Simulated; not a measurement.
# Al2H (doublet): wave-function methods side by side at distance Al1–H3 = 2.950 Å, cc-pVDZ

How much of the correlation energy of Al2H (doublet) does each wave-function method recover here?

The runs use an electronic-structure code, Gaussian basis; cc-pVDZ, core rule «outside noble gas», up to 10 orbitals frozen.

The runs, in order: UHF; CCSD(T) on ROHF; CCSD(T) on UHF; BCCD(T) on ROHF; CISD; CCSDT(Q) on ROHF; CCSDT(Q) on UHF; CASSCF and MRCISD+Q, 3 electrons in 3 orbitals; CASSCF and NEVPT2, 3 electrons in 3 orbitals; CASSCF and MRCISD+Q, 7 electrons in 9 orbitals; CASSCF and NEVPT2, 7 electrons in 9 orbitals.

15 further runs of the same task are left out: 13 that didn't finish, 2 set aside as unsound or not needed.

### Step 1. The system

The geometry derives from a PBE0/def2-TZVP stationary point (not a proven minimum). One bond is set to the value named and the two fragments are kept rigid.

3 atoms, charge 0, spin multiplicity 2.

Atoms are counted from 1 here; the program's logs count them from 0.

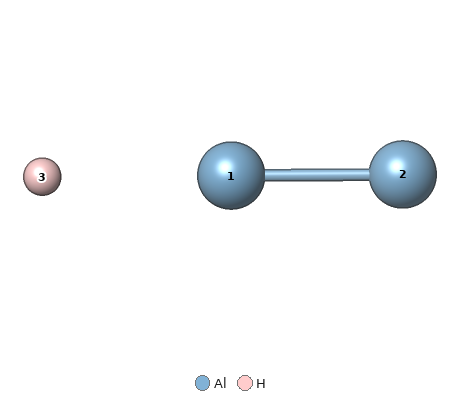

The geometry (aluminium light blue, hydrogen pink); atoms are numbered from 1 in the order of the file.

In the tables R marks a restricted open-shell determinant and U an unrestricted one; 'valence' is the active space of 7 electrons in 9 orbitals; 'pair' is the active space of 3 electrons in 3 orbitals; energies count from the table's Hartree-Fock row.

### Step 2. UHF

in.yaml reads:

```yaml
crystal:
  periodic: [false, false, false]
  atoms:
    - {symbol: Al, position_ang: [0.000000, 0.000000, -0.091021]}
    - {symbol: Al, position_ang: [0.000000, 0.000000, -2.767959]}
    - {symbol: H, position_ang: [0.000000, 0.000000, 2.858979]}
basis:
  gaussian: {orbitals: cc-pVDZ}
magnetization: {spin_polarized: true, initial_magnetization: 1}
hamiltonian: {xc: hf}
output: {orbitals: {seedname: orbitals}}
```

Run with:

```sh
$ dft run in.yaml --threads 1 --pin off --events-out ev --progress --plain --max-ram 2393MiB
```

The log of the run:

```text
Functional definition: HF
  name "HF"
  cite "Fock, Z. Phys. 61, 126 (1930) doi:10.1007/BF01340294"
  parent pbe
  exchange = exact_x
  correlation = 0
406 factors; integrals over basis functions are off by at most 7.8e-4 eV
mean field evaluation 1: about -13174.9553 eV, gradient 8.6e0 eV
mean field evaluation 2: about -13174.9615 eV, gradient 8.6e0 eV
mean field evaluation 4: about -13176.7319 eV, gradient 1.2e0 eV
mean field evaluation 8: about -13176.7854 eV, gradient 3.7e-1 eV
mean field evaluation 16: about -13177.8142 eV, gradient 6.3e-3 eV
mean field evaluation 32: about -13177.8233 eV, gradient 1.9e-5 eV
mean field evaluation 64: about -13177.3749 eV, gradient 1.8e-3 eV
mean field evaluation 96: about -13177.8421 eV, gradient 3.7e-6 eV
mean field evaluation 128: about -13176.8209 eV, gradient 4.2e0 eV
mean field evaluation 160: about -13177.8212 eV, gradient 1.6e-1 eV
mean field evaluation 192: about -13177.7703 eV, gradient 4.3e-1 eV
mean field evaluation 224: about -13177.8338 eV, gradient 2.4e-1 eV
mean field evaluation 256: about -13177.8048 eV, gradient 4.6e-1 eV
mean field evaluation 288: about -13177.8175 eV, gradient 2.1e-1 eV
mean field evaluation 320: about -13177.1035 eV, gradient 3.7e-1 eV
mean field evaluation 352: about -13176.0525 eV, gradient 9.3e-1 eV
mean field evaluation 384: about -13176.7811 eV, gradient 1.3e-2 eV
mean field -13177.84206883 eV, -484.2767637674 hartree, gradient 1.9e-6 eV, S^2 1.666917; 12 other end points of the search recorded, 0 dependent functions left out
reference -13177.84206883 eV, -484.2767637674 hartree; 14, 13 occupied and 27, 28 virtual orbitals, 406 factors
Total energy: -13177.84206883 eV, -484.2767637674 hartree
```

Wall time 1.5 s (1 thread of Intel Xeon Platinum 8488C, shared host).

From the report: ⟨S²⟩ of the determinant 1.667 (pure doublet: 0.75). The determinant is far from a pure spin state, so its energy mixes those of several spin states (harmless only where they are near-degenerate, as at dissociation).

### Step 3. CCSD(T) on ROHF

in.yaml: that of step 2 with these lines changed.

```diff
@@ -8,4 +8,4 @@
   gaussian: {orbitals: cc-pVDZ}
-magnetization: {spin_polarized: true, initial_magnetization: 1}
-hamiltonian: {xc: hf}
-output: {orbitals: {seedname: orbitals}}
+magnetization: {spin_polarized: false, initial_magnetization: 1}
+correlation: {method: ccsd_t, electrons: outside_noble_gas}
+output: {forces: true}
```

Launched as before.

The log of the run, shortened:

```text
Functional definition: HF
  name "HF"
  cite "Fock, Z. Phys. 61, 126 (1930) doi:10.1007/BF01340294"
  parent pbe
[...]
406 factors; integrals over basis functions are off by at most 7.8e-4 eV
[...]
mean field -13176.78579800 eV, -484.2379465304 hartree, gradient 2.7e-6 eV, S^2 0.750000; 14 other end points of the search recorded, 0 dependent functions left out
[...]
determinant -13176.78579800 eV, -484.2379465304 hartree, with singles and doubles -13180.18506875 eV, -484.3628674264 hartree
determinant -13176.71652082 eV, -484.2354006410 hartree, with singles and doubles -13180.89774750 eV, -484.3890578874 hartree
determinant -13176.71652082 eV, -484.2354006410 hartree, with singles and doubles -13180.89774793 eV, -484.3890579032 hartree
determinant -13176.34007168 eV, -484.2215663902 hartree, with singles and doubles -13179.99942004 eV, -484.3560449619 hartree
[...]
unrestricted determinant -13177.84206883 eV, -484.2767637674 hartree, S^2 1.6669
10 core orbitals not correlated: weight in the atoms' cores, before any rotation towards them, 1.000 or more for the frozen orbitals, at most 0.000 for the correlated occupied ones
reference -13176.71652082 eV, -484.2354006410 hartree; 4, 3 occupied and 27, 28 virtual orbitals, 406 factors
second order -2.87916104 eV of doubles, -0.03271405 eV of singles
cycle   1  -4.18830027 eV  change   -1.9e-6 eV  update   4.5e-6
[...]
cycle   8  -4.18830010 eV  change    3.7e-8 eV  update   3.8e-7
perturbative correction -0.29073597 eV, -0.0106843500 hartree
[...]
Total energy: -13181.19555690 eV, -484.4000021808 hartree
Atom 0 at     0.000000     0.000000    -0.091021 Å, force     0.000000     0.000000     1.245098 eV/Å
Atom 1 at     0.000000     0.000000    -2.767959 Å, force     0.000000     0.000000    -0.332543 eV/Å
Atom 2 at     0.000000     0.000000     2.858979 Å, force    -0.000000    -0.000000    -0.912555 eV/Å
Dipole moment:    -0.000000    -0.000000    -0.408179 e Å
```

Wall time 5.5 s (1 thread of Intel Xeon Platinum 8488C, shared host).

From the report: correlation -4.4790 eV; T1 0.073; largest double amplitude 0.33.

### Step 4. CCSD(T) on UHF

in.yaml: that of step 3 with these lines changed.

```diff
@@ -8,3 +8,3 @@
   gaussian: {orbitals: cc-pVDZ}
-magnetization: {spin_polarized: false, initial_magnetization: 1}
+magnetization: {spin_polarized: true, initial_magnetization: 1}
 correlation: {method: ccsd_t, electrons: outside_noble_gas}
```

The command is unchanged.

The log of the run, shortened:

```text
Functional definition: HF
  name "HF"
  cite "Fock, Z. Phys. 61, 126 (1930) doi:10.1007/BF01340294"
  parent pbe
[...]
406 factors; integrals over basis functions are off by at most 7.8e-4 eV
[...]
mean field -13177.84206883 eV, -484.2767637674 hartree, gradient 1.9e-6 eV, S^2 1.666917; 37 other end points of the search recorded, 0 dependent functions left out
determinant -13177.84206883 eV, -484.2767637674 hartree, with singles and doubles -13180.91377949 eV, -484.3896470519 hartree
determinant -13177.82325058 eV, -484.2760722096 hartree, with singles and doubles -13180.72098701 eV, -484.3825620589 hartree
determinant -13177.81419703 eV, -484.2757394977 hartree, with singles and doubles -13180.76893632 eV, -484.3843241636 hartree
determinant -13177.39674660 eV, -484.2603984773 hartree, with singles and doubles -13180.26640725 eV, -484.3658565611 hartree
[...]
reference -13177.84206883 eV, -484.2767637674 hartree; 4, 3 occupied and 27, 28 virtual orbitals, 406 factors
second order -2.17300277 eV of doubles, -0.00000000 eV of singles
cycle   1  -3.11060589 eV  change    1.8e-6 eV  update   5.5e-6
[...]
cycle  14  -3.11058532 eV  change    1.2e-8 eV  update   7.1e-8
perturbative correction -0.15720729 eV, -0.0057772615 hartree
WARN: the results are in doubt because among natural orbitals full CI differs from the method by -0.094 eV
[...]
Total energy: -13181.10986144 eV, -484.3968529308 hartree
Atom 0 at     0.000000     0.000000    -0.091021 Å, force    -0.000000    -0.000000     1.216333 eV/Å
Atom 1 at     0.000000     0.000000    -2.767959 Å, force    -0.000000    -0.000000    -0.317766 eV/Å
Atom 2 at     0.000000     0.000000     2.858979 Å, force    -0.000000    -0.000000    -0.898567 eV/Å
Dipole moment:     0.000000     0.000000    -0.380275 e Å
In doubt: among natural orbitals full CI differs from the method by -0.094 eV
```

Run time: 10 s. Hardware: 1 thread of Intel Xeon Platinum 8488C, shared host.

From the report: ⟨S²⟩ of the determinant 1.667 (pure doublet: 0.75); correlation -3.2678 eV; T1 0.050; largest double amplitude 0.14. The determinant is far from a pure spin state, so its energy mixes those of several spin states (harmless only where they are near-degenerate, as at dissociation). The program marks this result as in doubt; its last lines say why.

### Step 5. BCCD(T) on ROHF

in.yaml: that of step 4 with these lines changed.

```diff
@@ -8,4 +8,3 @@
   gaussian: {orbitals: cc-pVDZ}
-magnetization: {spin_polarized: true, initial_magnetization: 1}
-correlation: {method: ccsd_t, electrons: outside_noble_gas}
-output: {forces: true}
+magnetization: {spin_polarized: false, initial_magnetization: 1}
+correlation: {method: bccd_t, electrons: outside_noble_gas}
```

The command is unchanged.

The log of the run, shortened:

```text
Functional definition: HF
  name "HF"
  cite "Fock, Z. Phys. 61, 126 (1930) doi:10.1007/BF01340294"
  parent pbe
[...]
406 factors; integrals over basis functions are off by at most 7.8e-4 eV
[...]
mean field -13176.78579800 eV, -484.2379465304 hartree, gradient 2.7e-6 eV, S^2 0.750000; 14 other end points of the search recorded, 0 dependent functions left out
[...]
determinant -13176.78579800 eV, -484.2379465304 hartree, with singles and doubles -13180.18506875 eV, -484.3628674264 hartree
determinant -13176.71652082 eV, -484.2354006410 hartree, with singles and doubles -13180.89774750 eV, -484.3890578874 hartree
determinant -13176.71652082 eV, -484.2354006410 hartree, with singles and doubles -13180.89774793 eV, -484.3890579032 hartree
determinant -13176.34007168 eV, -484.2215663902 hartree, with singles and doubles -13179.99942004 eV, -484.3560449619 hartree
[...]
determinant -13176.71652082 eV, -484.2354006410 hartree, with singles and doubles -13180.90481965 eV, -484.3893177838 hartree
determinant -13176.10363222 eV, -484.2128774002 hartree, with singles and doubles -13180.87768927 eV, -484.3883207609 hartree
determinant -13176.10363222 eV, -484.2128774002 hartree, with singles and doubles -13180.88951843 eV, -484.3887554745 hartree
unrestricted determinant -13177.84206883 eV, -484.2767637674 hartree, S^2 1.6669
10 core orbitals not correlated: weight in the atoms' cores, before any rotation towards them, 1.000 or more for the frozen orbitals, at most 0.000 for the correlated occupied ones
reference -13176.71652082 eV, -484.2354006410 hartree; 4, 3 occupied and 27, 28 virtual orbitals, 406 factors
second order -2.87916104 eV of doubles, -0.03271405 eV of singles
cycle   1  -4.20007386 eV  change   -1.2e-2 eV  update   7.2e-2
[...]
cycle  20  -4.23304358 eV  change    2.7e-8 eV  update   5.3e-6
perturbative correction -0.18722869 eV, -0.0068805275 hartree
Total energy: -13181.13679309 eV, -484.3978426507 hartree
```

It took 5.5 s on 1 thread of Intel Xeon Platinum 8488C, shared host.

From the report: correlation -4.4203 eV; largest double amplitude 0.16.

### Step 6. CISD

in.yaml: that of step 5 with these lines changed.

```diff
@@ -9,2 +9,2 @@
 magnetization: {spin_polarized: false, initial_magnetization: 1}
-correlation: {method: bccd_t, electrons: outside_noble_gas}
+correlation: {active_space: {ras: {orbitals: [3, 1, 27], electrons: 7, max_holes: 2, max_particles: 2}, fixed_orbitals: true}}
```

The command is unchanged.

The log of the run, shortened:

```text
Functional definition: HF
  name "HF"
  cite "Fock, Z. Phys. 61, 126 (1930) doi:10.1007/BF01340294"
  parent pbe
[...]
406 factors; integrals over basis functions are off by at most 7.8e-4 eV
[...]
mean field -13176.78579800 eV, -484.2379465304 hartree, gradient 2.7e-6 eV, S^2 0.750000; 12 other end points of the search recorded, 0 dependent functions left out
reference -13176.78579800 eV, -484.2379465304 hartree; 14, 13 occupied and 27, 28 virtual orbitals, 406 factors
state -13179.88440842 eV, -484.3518183630 hartree
Total energy: -13179.88440842 eV, -484.3518183630 hartree
```

Wall time 1.4 s (1 thread of Intel Xeon Platinum 8488C, shared host).

From the report: 5,355 determinants.

### Step 7. CCSDT(Q) on ROHF

in.yaml: that of step 6 with these lines changed.

```diff
@@ -9,2 +9,2 @@
 magnetization: {spin_polarized: false, initial_magnetization: 1}
-correlation: {active_space: {ras: {orbitals: [3, 1, 27], electrons: 7, max_holes: 2, max_particles: 2}, fixed_orbitals: true}}
+correlation: {method: ccsdt_q, electrons: outside_noble_gas}
```

Same command.

The log of the run, shortened:

```text
Functional definition: HF
  name "HF"
  cite "Fock, Z. Phys. 61, 126 (1930) doi:10.1007/BF01340294"
  parent pbe
[...]
738 factors; integrals over basis functions are off by at most 1.7e-7 eV
[...]
mean field -13176.78580302 eV, -484.2379467147 hartree, gradient 2.6e-6 eV, S^2 0.750000; 14 other end points of the search recorded, 0 dependent functions left out
[...]
determinant -13176.78580302 eV, -484.2379467147 hartree, with singles and doubles -13180.18509988 eV, -484.3628685703 hartree
determinant -13176.71653058 eV, -484.2354009996 hartree, with singles and doubles -13180.89777628 eV, -484.3890589447 hartree
determinant -13176.34008718 eV, -484.2215669599 hartree, with singles and doubles -13179.99945189 eV, -484.3560461325 hartree
determinant -13174.16192693 eV, -484.1415210471 hartree, with singles and doubles -13178.65322588 eV, -484.3065732391 hartree
[...]
determinant -13176.10364042 eV, -484.2128777015 hartree, with singles and doubles -13180.87771717 eV, -484.3883217863 hartree
determinant -13176.10364042 eV, -484.2128777015 hartree, with singles and doubles -13180.88954639 eV, -484.3887565018 hartree
determinant -13176.71653058 eV, -484.2354009996 hartree, with singles and doubles -13180.90484786 eV, -484.3893188206 hartree
unrestricted determinant -13177.84208241 eV, -484.2767642663 hartree, S^2 1.6669
10 core orbitals not correlated: weight in the atoms' cores, before any rotation towards them, 1.000 or more for the frozen orbitals, at most 0.000 for the correlated occupied ones
reference -13176.71653058 eV, -484.2354009996 hartree; 4, 3 occupied and 27, 28 virtual orbitals, 738 factors
second order -2.87922189 eV of doubles, -0.03271391 eV of singles
cycle   1  -3.58002581 eV  change   -6.7e-1 eV  update   1.4e-1
[...]
cycle  37  -4.54547250 eV  change    1.2e-7 eV  update   6.6e-7
perturbative correction -0.02436432 eV, -0.0008953723 hartree
Total energy: -13181.28636740 eV, -484.4033394052 hartree
```

Wall time 10 s (1 thread of Intel Xeon Platinum 8488C, shared host).

From the report: correlation -4.5698 eV; T1 0.079; largest double amplitude 0.40.

### Step 8. CCSDT(Q) on UHF

in.yaml: that of step 7 with these lines changed.

```diff
@@ -8,3 +8,3 @@
   gaussian: {orbitals: cc-pVDZ}
-magnetization: {spin_polarized: false, initial_magnetization: 1}
+magnetization: {spin_polarized: true, initial_magnetization: 1}
 correlation: {method: ccsdt_q, electrons: outside_noble_gas}
```

Launched as before.

The log of the run, shortened:

```text
Functional definition: HF
  name "HF"
  cite "Fock, Z. Phys. 61, 126 (1930) doi:10.1007/BF01340294"
  parent pbe
[...]
738 factors; integrals over basis functions are off by at most 1.7e-7 eV
[...]
mean field -13177.84208241 eV, -484.2767642663 hartree, gradient 1.9e-6 eV, S^2 1.666917; 37 other end points of the search recorded, 0 dependent functions left out
determinant -13177.84208241 eV, -484.2767642663 hartree, with singles and doubles -13180.91380718 eV, -484.3896480695 hartree
determinant -13177.82327460 eV, -484.2760730923 hartree, with singles and doubles -13180.72102291 eV, -484.3825633785 hartree
determinant -13177.81422119 eV, -484.2757403855 hartree, with singles and doubles -13180.76897146 eV, -484.3843254551 hartree
determinant -13177.39676895 eV, -484.2603992986 hartree, with singles and doubles -13180.26643989 eV, -484.3658577603 hartree
[...]
determinant -13177.37495311 eV, -484.2595975812 hartree, with singles and doubles -13180.46589127 eV, -484.3731874635 hartree
determinant -13176.78117818 eV, -484.2377767549 hartree, with singles and doubles -13180.89711558 eV, -484.3890346648 hartree
determinant -13176.78117818 eV, -484.2377767549 hartree, with singles and doubles -13180.90421234 eV, -484.3892954658 hartree
10 core orbitals not correlated: weight in the atoms' cores, before any rotation towards them, 1.000 or more for the frozen orbitals, at most 0.000 for the correlated occupied ones
reference -13177.84208241 eV, -484.2767642663 hartree; 4, 3 occupied and 27, 28 virtual orbitals, 738 factors
second order -2.17302621 eV of doubles, -0.00000000 eV of singles
cycle   1  -2.72129908 eV  change   -5.5e-1 eV  update   9.8e-2
[...]
cycle  38  -3.40861568 eV  change    1.6e-7 eV  update   1.5e-7
perturbative correction -0.02695330 eV, -0.0009905155 hartree
Total energy: -13181.27765139 eV, -484.4030190976 hartree
```

Run time: 18 s. Hardware: 1 thread of Intel Xeon Platinum 8488C, shared host.

From the report: ⟨S²⟩ of the determinant 1.667 (pure doublet: 0.75); correlation -3.4356 eV; T1 0.093; largest double amplitude 0.35. The determinant is far from a pure spin state, so its energy mixes those of several spin states (harmless only where they are near-degenerate, as at dissociation).

### Step 9. CASSCF and MRCISD+Q, 3 electrons in 3 orbitals

in.yaml: that of step 8 with these lines changed.

```diff
@@ -8,3 +8,3 @@
   gaussian: {orbitals: cc-pVDZ}
-magnetization: {spin_polarized: true, initial_magnetization: 1}
-correlation: {method: ccsdt_q, electrons: outside_noble_gas}
+magnetization: {spin_polarized: false, initial_magnetization: 1}
+correlation: {method: fic_mrcisd_q, electrons: outside_noble_gas, active_space: {window: {electrons: 3, orbitals: 3}}}
```

The command is unchanged.

The log of the run, shortened:

```text
Functional definition: HF
  name "HF"
  cite "Fock, Z. Phys. 61, 126 (1930) doi:10.1007/BF01340294"
  parent pbe
[...]
406 factors; integrals over basis functions are off by at most 7.8e-4 eV
[...]
mean field -13176.78579800 eV, -484.2379465304 hartree, gradient 2.7e-6 eV, S^2 0.750000; 12 other end points of the search recorded, 0 dependent functions left out
reference -13176.78579800 eV, -484.2379465304 hartree; 14, 13 occupied and 27, 28 virtual orbitals, 406 factors
state -13178.01447075 eV, -484.2830994209 hartree
contracted CI cycle   1: correlation 0.00000000 eV, 0.0000000000 hartree, residual 8.71e0 eV
contracted CI cycle   2: correlation -2.75172416 eV, -0.1011239977 hartree, residual 1.73e0 eV
contracted CI cycle   3: correlation -2.87777348 eV, -0.1057562249 hartree, residual 6.67e-1 eV
contracted CI cycle   4: correlation -2.89494515 eV, -0.1063872720 hartree, residual 2.77e-1 eV
[...]
contracted CI cycle  10: correlation -3.47094427 eV, -0.1275548493 hartree, residual 5.08e-3 eV
contracted CI cycle  11: correlation -3.47094536 eV, -0.1275548891 hartree, residual 2.23e-3 eV
contracted CI cycle  12: correlation -3.47094556 eV, -0.1275548968 hartree, residual 8.90e-4 eV
contracted CI cycle  13: correlation -3.47094560 eV, -0.1275548979 hartree, residual 3.45e-4 eV
contracted CI cycle  14: correlation -3.47094560 eV, -0.1275548981 hartree, residual 1.29e-4 eV
state -13177.04154213 eV, -484.2473449537 hartree; corrected -13181.31513947 eV, -484.4043967592 hartree
state -13177.04154213 eV, -484.2473449537 hartree; corrected -13181.31513947 eV, -484.4043967592 hartree
the orbitals are reached from a further start. From the first start the search ends at -13178.01446114 eV, -484.2830990678 hartree
WARN: the results are in doubt because another end's mean lies 0.973 eV lower, and its corrected mean 0.001 eV higher
Total energy: -13181.31513947 eV, -484.4043967592 hartree
In doubt: another end's mean lies 0.973 eV lower, and its corrected mean 0.001 eV higher
```

Wall time 2.2 s (1 thread of Intel Xeon Platinum 8488C, shared host).

From the report: 2 determinants; active occupations 1.95, 1.00, 0.05. The program marks this result as in doubt; its last lines say why.

### Step 10. CASSCF and NEVPT2, 3 electrons in 3 orbitals

in.yaml: that of step 9 with these lines changed.

```diff
@@ -9,2 +9,2 @@
 magnetization: {spin_polarized: false, initial_magnetization: 1}
-correlation: {method: fic_mrcisd_q, electrons: outside_noble_gas, active_space: {window: {electrons: 3, orbitals: 3}}}
+correlation: {method: sc_nevpt2, electrons: outside_noble_gas, active_space: {window: {electrons: 3, orbitals: 3}}}
```

Same command.

The log of the run, shortened:

```text
Functional definition: HF
  name "HF"
  cite "Fock, Z. Phys. 61, 126 (1930) doi:10.1007/BF01340294"
  parent pbe
[...]
406 factors; integrals over basis functions are off by at most 7.8e-4 eV
[...]
mean field -13176.78579800 eV, -484.2379465304 hartree, gradient 2.7e-6 eV, S^2 0.750000; 12 other end points of the search recorded, 0 dependent functions left out
reference -13176.78579800 eV, -484.2379465304 hartree; 14, 13 occupied and 27, 28 virtual orbitals, 406 factors
state -13178.01447075 eV, -484.2830994209 hartree
state -13178.01447075 eV, -484.2830994209 hartree; corrected -13180.31102535 eV, -484.3674962459 hartree
state -13177.04154213 eV, -484.2473449537 hartree
state -13177.04154213 eV, -484.2473449537 hartree; corrected -13179.55531334 eV, -484.3397243417 hartree
state -13178.01447075 eV, -484.2830994209 hartree; corrected -13180.31102535 eV, -484.3674962459 hartree
Total energy: -13180.31102535 eV, -484.3674962459 hartree
```

Wall time 1.8 s (1 thread of Intel Xeon Platinum 8488C, shared host).

From the report: 5 determinants; active occupations 1.67, 1.00, 0.33.

(Part 1 of 2 ends here.)
